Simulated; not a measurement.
**AlH3O (singlet): B2PLYP, PBE-QIDH, RKS PBE0 over a scan of the distance Al1–O2, cc-pVDZ**

Aim: run AlH3O (singlet) with these functionals over a scan of the distance Al1–O2, and hold them against the top wave-function level at the same points.

Method: cc-pVDZ, all electrons in the functionals, frozen cores in the correlation of double hybrids and RPA; program: unnamed code, Gaussian basis.

The runs, in order: B2PLYP, PBE-QIDH, RKS PBE0, at 1.304 Å; 1.515 Å; 1.656 Å; 1.829 Å; 2.045 Å; 2.317 Å; 2.669 Å; 3.034 Å; 3.590 Å; 4.555 Å; 5.618 Å (not every functional at every point).

23 further runs of the same task are left out: 2 for a mislabelled method, 10 for a known fault of the program, 7 that didn't finish, 4 set aside as unsound or not needed.

## Step 1: The geometry

The geometry derives from a PBE0/def2-TZVP stationary point (not a proven minimum). One bond is set to the value named and the two fragments are kept rigid.

5 atoms, charge 0, spin multiplicity 1.

Atoms are counted from 1 here; the program's logs count them from 0.

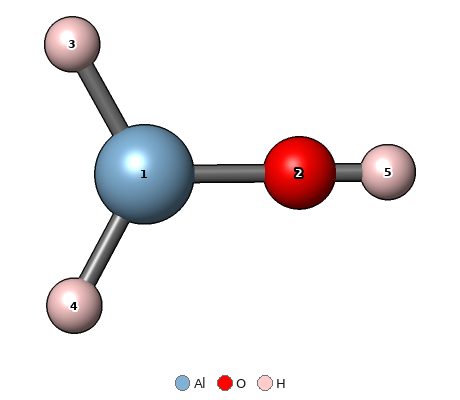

The structure; aluminium light blue, oxygen red, hydrogen pink; atoms are numbered from 1 in the order of the file.

No dispersion term is added.

The geometry shown and the zero of energy belong to the point 1.656 Å. The yardstick, RCCSDT(Q), and other wave-function levels (R restricted, U unrestricted, valence and pair active spaces) come from earlier runs.

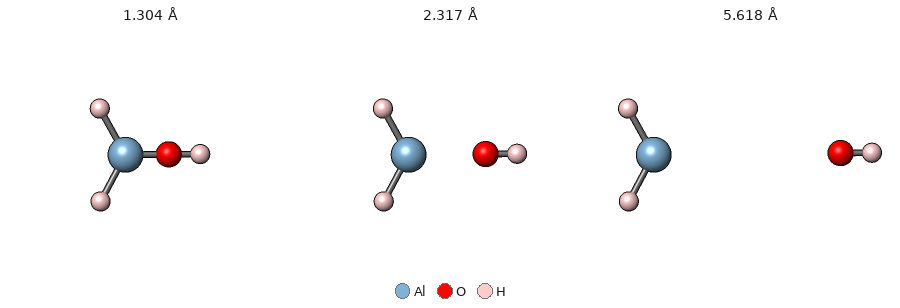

Three points of the scan; sticks are drawn by distance.

## Step 2: B2PLYP, 1.304 Å

Input file in.yaml:

```yaml
crystal:
  periodic: [false, false, false]
  atoms:
    - {symbol: Al, position_ang: [0.000000, 0.000000, 0.469456]}
    - {symbol: O, position_ang: [0.000000, 0.000000, -0.834544]}
    - {symbol: H, position_ang: [0.000000, 1.386849, 1.229467]}
    - {symbol: H, position_ang: [0.000000, -1.386849, 1.229467]}
    - {symbol: H, position_ang: [0.000000, 0.000000, -1.778769]}
basis:
  gaussian: {orbitals: cc-pVDZ}
hamiltonian: {xc: {name: B2PLYP}}
correlation: {electrons: outside_noble_gas}
```

On the command line:

```
> dft run in.yaml --threads 1 --pin off --events-out ev --progress --plain --max-ram 2393MiB
```

The log of the run, cut to the lines that bear on the results:

```text
Functional definition: B2PLYP
  name "B2PLYP"
  cite "Grimme, J. Chem. Phys. 124, 034108 (2006) doi:10.1063/1.2148954"
  cite "Becke, Phys. Rev. A 38, 3098 (1988) doi:10.1103/PhysRevA.38.3098"
  cite "Lee, Yang & Parr, Phys. Rev. B 37, 785 (1988) doi:10.1103/PhysRevB.37.785"
[...]
440 factors; integrals over basis functions are off by at most 1.3e-3 eV
[...]
mean field -8681.58457192 eV, -319.0423484288 hartree, gradient 1.7e-6 eV, S^2 0.000000; 0 other end points of the search recorded, 0 dependent functions left out
6 core orbitals not correlated: weight in the atoms' cores, before any rotation towards them, 0.998 or more for the frozen orbitals, at most 0.001 for the correlated occupied ones
reference -8681.58470757 eV, -319.0423534138 hartree; 6, 6 occupied and 35, 35 virtual orbitals, 440 factors
second order -8.23816470 eV of doubles, -0.00000000 eV of singles
Total energy: -8683.80901204 eV, -319.1240950954 hartree
```

It took 0.87 s on 1 thread of Arm Neoverse V2, shared host.

## Step 3: B2PLYP, 1.515 Å

Input file in.yaml:

```yaml
crystal:
  periodic: [false, false, false]
  atoms:
    - {symbol: Al, position_ang: [0.000000, 0.000000, 0.547460]}
    - {symbol: O, position_ang: [0.000000, 0.000000, -0.967540]}
    - {symbol: H, position_ang: [0.000000, 1.386849, 1.307471]}
    - {symbol: H, position_ang: [0.000000, -1.386849, 1.307471]}
    - {symbol: H, position_ang: [0.000000, 0.000000, -1.911765]}
basis:
  gaussian: {orbitals: cc-pVDZ}
hamiltonian: {xc: {name: B2PLYP}}
correlation: {electrons: outside_noble_gas}
```

The command is unchanged.

The log of the run, cut to the lines that bear on the results:

```text
Functional definition: B2PLYP
  name "B2PLYP"
  cite "Grimme, J. Chem. Phys. 124, 034108 (2006) doi:10.1063/1.2148954"
  cite "Becke, Phys. Rev. A 38, 3098 (1988) doi:10.1103/PhysRevA.38.3098"
  cite "Lee, Yang & Parr, Phys. Rev. B 37, 785 (1988) doi:10.1103/PhysRevB.37.785"
[...]
437 factors; integrals over basis functions are off by at most 1.4e-3 eV
[...]
mean field -8685.45196725 eV, -319.1844725857 hartree, gradient 2.8e-6 eV, S^2 0.000000; 0 other end points of the search recorded, 0 dependent functions left out
6 core orbitals not correlated: weight in the atoms' cores, before any rotation towards them, 1.000 or more for the frozen orbitals, at most 0.000 for the correlated occupied ones
reference -8685.45210475 eV, -319.1844776385 hartree; 6, 6 occupied and 35, 35 virtual orbitals, 437 factors
second order -8.42947618 eV of doubles, -0.00000000 eV of singles
Total energy: -8687.72806331 eV, -319.2681175732 hartree
```

Wall time 0.87 s (1 thread of Arm Neoverse V2, shared host).

## Step 4: B2PLYP, 1.656 Å

Input file in.yaml:

```yaml
crystal:
  periodic: [false, false, false]
  atoms:
    - {symbol: Al, position_ang: [0.000000, 0.000000, 0.599556]}
    - {symbol: O, position_ang: [0.000000, 0.000000, -1.056365]}
    - {symbol: H, position_ang: [0.000000, 1.386849, 1.359567]}
    - {symbol: H, position_ang: [0.000000, -1.386849, 1.359567]}
    - {symbol: H, position_ang: [0.000000, 0.000000, -2.000590]}
basis:
  gaussian: {orbitals: cc-pVDZ}
hamiltonian: {xc: {name: B2PLYP}}
correlation: {electrons: outside_noble_gas}
```

Same command.

The log of the run, cut to the lines that bear on the results:

```text
Functional definition: B2PLYP
  name "B2PLYP"
  cite "Grimme, J. Chem. Phys. 124, 034108 (2006) doi:10.1063/1.2148954"
  cite "Becke, Phys. Rev. A 38, 3098 (1988) doi:10.1103/PhysRevA.38.3098"
  cite "Lee, Yang & Parr, Phys. Rev. B 37, 785 (1988) doi:10.1103/PhysRevB.37.785"
[...]
437 factors; integrals over basis functions are off by at most 1.4e-3 eV
[...]
mean field -8686.02181744 eV, -319.2054141940 hartree, gradient 2.3e-6 eV, S^2 0.000000; 0 other end points of the search recorded, 0 dependent functions left out
6 core orbitals not correlated: weight in the atoms' cores, before any rotation towards them, 1.000 or more for the frozen orbitals, at most 0.000 for the correlated occupied ones
reference -8686.02195615 eV, -319.2054192914 hartree; 6, 6 occupied and 35, 35 virtual orbitals, 437 factors
second order -8.55724504 eV of doubles, -0.00000000 eV of singles
Total energy: -8688.33241231 eV, -319.2903269893 hartree
```

Wall time 0.87 s (1 thread of Arm Neoverse V2, shared host).

## Step 5: B2PLYP, 1.829 Å

Input file in.yaml:

```yaml
crystal:
  periodic: [false, false, false]
  atoms:
    - {symbol: Al, position_ang: [0.000000, 0.000000, 0.663541]}
    - {symbol: O, position_ang: [0.000000, 0.000000, -1.165459]}
    - {symbol: H, position_ang: [0.000000, 1.386849, 1.423552]}
    - {symbol: H, position_ang: [0.000000, -1.386849, 1.423552]}
    - {symbol: H, position_ang: [0.000000, 0.000000, -2.109684]}
basis:
  gaussian: {orbitals: cc-pVDZ}
hamiltonian: {xc: {name: B2PLYP}}
correlation: {electrons: outside_noble_gas}
```

Launched as before.

The log of the run, cut to the lines that bear on the results:

```text
Functional definition: B2PLYP
  name "B2PLYP"
  cite "Grimme, J. Chem. Phys. 124, 034108 (2006) doi:10.1063/1.2148954"
  cite "Becke, Phys. Rev. A 38, 3098 (1988) doi:10.1103/PhysRevA.38.3098"
  cite "Lee, Yang & Parr, Phys. Rev. B 37, 785 (1988) doi:10.1103/PhysRevB.37.785"
[...]
437 factors; integrals over basis functions are off by at most 1.4e-3 eV
[...]
mean field -8685.76239043 eV, -319.1958804272 hartree, gradient 1.3e-6 eV, S^2 0.000000; 0 other end points of the search recorded, 0 dependent functions left out
6 core orbitals not correlated: weight in the atoms' cores, before any rotation towards them, 1.000 or more for the frozen orbitals, at most 0.000 for the correlated occupied ones
reference -8685.76253055 eV, -319.1958855765 hartree; 6, 6 occupied and 35, 35 virtual orbitals, 437 factors
second order -8.70188523 eV of doubles, -0.00000000 eV of singles
Total energy: -8688.11203956 eV, -319.2822284401 hartree
```

Wall time 0.87 s (1 thread of Arm Neoverse V2, shared host).

From 1.656 Å: +5.1 kcal/mol.

## Step 6: B2PLYP, 2.045 Å

Input file in.yaml:

```yaml
crystal:
  periodic: [false, false, false]
  atoms:
    - {symbol: Al, position_ang: [0.000000, 0.000000, 0.743394]}
    - {symbol: O, position_ang: [0.000000, 0.000000, -1.301606]}
    - {symbol: H, position_ang: [0.000000, 1.386849, 1.503405]}
    - {symbol: H, position_ang: [0.000000, -1.386849, 1.503405]}
    - {symbol: H, position_ang: [0.000000, 0.000000, -2.245831]}
basis:
  gaussian: {orbitals: cc-pVDZ}
hamiltonian: {xc: {name: B2PLYP}}
correlation: {electrons: outside_noble_gas}
```

Same command.

The log of the run, cut to the lines that bear on the results:

```text
Functional definition: B2PLYP
  name "B2PLYP"
  cite "Grimme, J. Chem. Phys. 124, 034108 (2006) doi:10.1063/1.2148954"
  cite "Becke, Phys. Rev. A 38, 3098 (1988) doi:10.1103/PhysRevA.38.3098"
  cite "Lee, Yang & Parr, Phys. Rev. B 37, 785 (1988) doi:10.1103/PhysRevB.37.785"
[...]
437 factors; integrals over basis functions are off by at most 1.4e-3 eV
[...]
mean field -8684.81349955 eV, -319.1610093306 hartree, gradient 5.8e-6 eV, S^2 0.000000; 0 other end points of the search recorded, 0 dependent functions left out
6 core orbitals not correlated: weight in the atoms' cores, before any rotation towards them, 1.000 or more for the frozen orbitals, at most 0.000 for the correlated occupied ones
reference -8684.81364101 eV, -319.1610145290 hartree; 6, 6 occupied and 35, 35 virtual orbitals, 437 factors
second order -8.85572297 eV of doubles, -0.00000000 eV of singles
Total energy: -8687.20468621 eV, -319.2488838194 hartree
```

Run time: 0.87 s. Hardware: 1 thread of Arm Neoverse V2, shared host.

From 1.656 Å: +26.0 kcal/mol.

## Step 7: B2PLYP, 2.317 Å

Input file in.yaml:

```yaml
crystal:
  periodic: [false, false, false]
  atoms:
    - {symbol: Al, position_ang: [0.000000, 0.000000, 0.843948]}
    - {symbol: O, position_ang: [0.000000, 0.000000, -1.473052]}
    - {symbol: H, position_ang: [0.000000, 1.386849, 1.603959]}
    - {symbol: H, position_ang: [0.000000, -1.386849, 1.603959]}
    - {symbol: H, position_ang: [0.000000, 0.000000, -2.417277]}
basis:
  gaussian: {orbitals: cc-pVDZ}
hamiltonian: {xc: {name: B2PLYP}}
correlation: {electrons: outside_noble_gas}
```

The command is unchanged.

The log of the run, cut to the lines that bear on the results:

```text
Functional definition: B2PLYP
  name "B2PLYP"
  cite "Grimme, J. Chem. Phys. 124, 034108 (2006) doi:10.1063/1.2148954"
  cite "Becke, Phys. Rev. A 38, 3098 (1988) doi:10.1103/PhysRevA.38.3098"
  cite "Lee, Yang & Parr, Phys. Rev. B 37, 785 (1988) doi:10.1103/PhysRevB.37.785"
[...]
440 factors; integrals over basis functions are off by at most 9.9e-4 eV
[...]
mean field -8683.38110339 eV, -319.1083697426 hartree, gradient 1.6e-6 eV, S^2 0.000000; 0 other end points of the search recorded, 0 dependent functions left out
6 core orbitals not correlated: weight in the atoms' cores, before any rotation towards them, 1.000 or more for the frozen orbitals, at most 0.000 for the correlated occupied ones
reference -8683.38124614 eV, -319.1083749883 hartree; 6, 6 occupied and 35, 35 virtual orbitals, 440 factors
second order -9.00865156 eV of doubles, -0.00000000 eV of singles
Total energy: -8685.81358206 eV, -319.1977616847 hartree
```

Wall time 0.9 s (1 thread of Arm Neoverse V2, shared host).

From 1.656 Å: +58.1 kcal/mol.

## Step 8: B2PLYP, 2.669 Å

Input file in.yaml:

```yaml
crystal:
  periodic: [false, false, false]
  atoms:
    - {symbol: Al, position_ang: [0.000000, 0.000000, 0.974078]}
    - {symbol: O, position_ang: [0.000000, 0.000000, -1.694922]}
    - {symbol: H, position_ang: [0.000000, 1.386849, 1.734089]}
    - {symbol: H, position_ang: [0.000000, -1.386849, 1.734089]}
    - {symbol: H, position_ang: [0.000000, 0.000000, -2.639147]}
basis:
  gaussian: {orbitals: cc-pVDZ}
magnetization: {spin_polarized: true, initial_magnetization: 0}
hamiltonian: {xc: {name: B2PLYP}}
correlation: {electrons: outside_noble_gas}
```

Same command.

The log of the run, cut to the lines that bear on the results:

```text
Functional definition: B2PLYP
  name "B2PLYP"
  cite "Grimme, J. Chem. Phys. 124, 034108 (2006) doi:10.1063/1.2148954"
  cite "Becke, Phys. Rev. A 38, 3098 (1988) doi:10.1103/PhysRevA.38.3098"
  cite "Lee, Yang & Parr, Phys. Rev. B 37, 785 (1988) doi:10.1103/PhysRevB.37.785"
[...]
439 factors; integrals over basis functions are off by at most 1.0e-3 eV
[...]
mean field -8681.68218345 eV, -319.0459355863 hartree, gradient 2.6e-6 eV, S^2 0.000000; 6 other end points of the search recorded, 0 dependent functions left out
6 core orbitals not correlated: weight in the atoms' cores, before any rotation towards them, 1.000 or more for the frozen orbitals, at most 0.000 for the correlated occupied ones
reference -8681.68232866 eV, -319.0459409227 hartree; 6, 6 occupied and 35, 35 virtual orbitals, 439 factors
second order -9.18842151 eV of doubles, -0.00000000 eV of singles
Total energy: -8684.16320247 eV, -319.1371113535 hartree
```

Run time: 2.6 s. Hardware: 1 thread of Arm Neoverse V2, shared host.

From the report: ⟨S²⟩ of the determinant 0.000 (pure singlet: 0.00).

From 1.656 Å: +96.1 kcal/mol.

## Step 9: B2PLYP, 3.034 Å

Input file in.yaml:

```yaml
crystal:
  periodic: [false, false, false]
  atoms:
    - {symbol: Al, position_ang: [0.000000, 0.000000, 1.109014]}
    - {symbol: O, position_ang: [0.000000, 0.000000, -1.924986]}
    - {symbol: H, position_ang: [0.000000, 1.386849, 1.869025]}
    - {symbol: H, position_ang: [0.000000, -1.386849, 1.869025]}
    - {symbol: H, position_ang: [0.000000, 0.000000, -2.869211]}
basis:
  gaussian: {orbitals: cc-pVDZ}
magnetization: {spin_polarized: true, initial_magnetization: 0}
hamiltonian: {xc: {name: B2PLYP}}
correlation: {electrons: outside_noble_gas}
```

The command is unchanged.

The log of the run, cut to the lines that bear on the results:

```text
Functional definition: B2PLYP
  name "B2PLYP"
  cite "Grimme, J. Chem. Phys. 124, 034108 (2006) doi:10.1063/1.2148954"
  cite "Becke, Phys. Rev. A 38, 3098 (1988) doi:10.1103/PhysRevA.38.3098"
  cite "Lee, Yang & Parr, Phys. Rev. B 37, 785 (1988) doi:10.1103/PhysRevB.37.785"
[...]
439 factors; integrals over basis functions are off by at most 1.0e-3 eV
[...]
mean field -8681.13790810 eV, -319.0259338361 hartree, gradient 2.7e-6 eV, S^2 1.005127; 13 other end points of the search recorded, 0 dependent functions left out
6 core orbitals not correlated: weight in the atoms' cores, before any rotation towards them, 1.000 or more for the frozen orbitals, at most 0.000 for the correlated occupied ones
reference -8681.13806051 eV, -319.0259394370 hartree; 6, 6 occupied and 35, 35 virtual orbitals, 439 factors
second order -6.78532020 eV of doubles, -0.00000000 eV of singles
Total energy: -8682.97009696 eV, -319.0932655349 hartree
```

Wall time 15 s (1 thread of Arm Neoverse V2, shared host).

From the report: ⟨S²⟩ of the determinant 1.005 (pure singlet: 0.00). The determinant is far from a pure spin state, so its energy mixes those of several spin states (harmless only where they are near-degenerate, as at dissociation).

From 1.656 Å: +123.7 kcal/mol.

## Step 10: B2PLYP, 3.590 Å

Input file in.yaml:

```yaml
crystal:
  periodic: [false, false, false]
  atoms:
    - {symbol: Al, position_ang: [0.000000, 0.000000, 1.314559]}
    - {symbol: O, position_ang: [0.000000, 0.000000, -2.275441]}
    - {symbol: H, position_ang: [0.000000, 1.386849, 2.074570]}
    - {symbol: H, position_ang: [0.000000, -1.386849, 2.074570]}
    - {symbol: H, position_ang: [0.000000, 0.000000, -3.219666]}
basis:
  gaussian: {orbitals: cc-pVDZ}
magnetization: {spin_polarized: true, initial_magnetization: 0}
hamiltonian: {xc: {name: B2PLYP}}
correlation: {electrons: outside_noble_gas}
```

The command is unchanged.

The log of the run, cut to the lines that bear on the results:

```text
Functional definition: B2PLYP
  name "B2PLYP"
  cite "Grimme, J. Chem. Phys. 124, 034108 (2006) doi:10.1063/1.2148954"
  cite "Becke, Phys. Rev. A 38, 3098 (1988) doi:10.1103/PhysRevA.38.3098"
  cite "Lee, Yang & Parr, Phys. Rev. B 37, 785 (1988) doi:10.1103/PhysRevB.37.785"
[...]
441 factors; integrals over basis functions are off by at most 1.0e-3 eV
[...]
mean field -8681.26725952 eV, -319.0306874132 hartree, gradient 7.8e-11 eV, S^2 1.004932; 9 other end points of the search recorded, 0 dependent functions left out
6 core orbitals not correlated: weight in the atoms' cores, before any rotation towards them, 1.000 or more for the frozen orbitals, at most 0.000 for the correlated occupied ones
reference -8681.26741160 eV, -319.0306930020 hartree; 6, 6 occupied and 35, 35 virtual orbitals, 441 factors
second order -6.71802139 eV of doubles, -0.00000000 eV of singles
Total energy: -8683.08127738 eV, -319.0973513398 hartree
```

Wall time 21 s (1 thread of Arm Neoverse V2, shared host).

From the report: ⟨S²⟩ of the determinant 1.005 (pure singlet: 0.00). The determinant is far from a pure spin state, so its energy mixes those of several spin states (harmless only where they are near-degenerate, as at dissociation).

From 1.656 Å: +121.1 kcal/mol.

(Continued in part 2 of 3.)
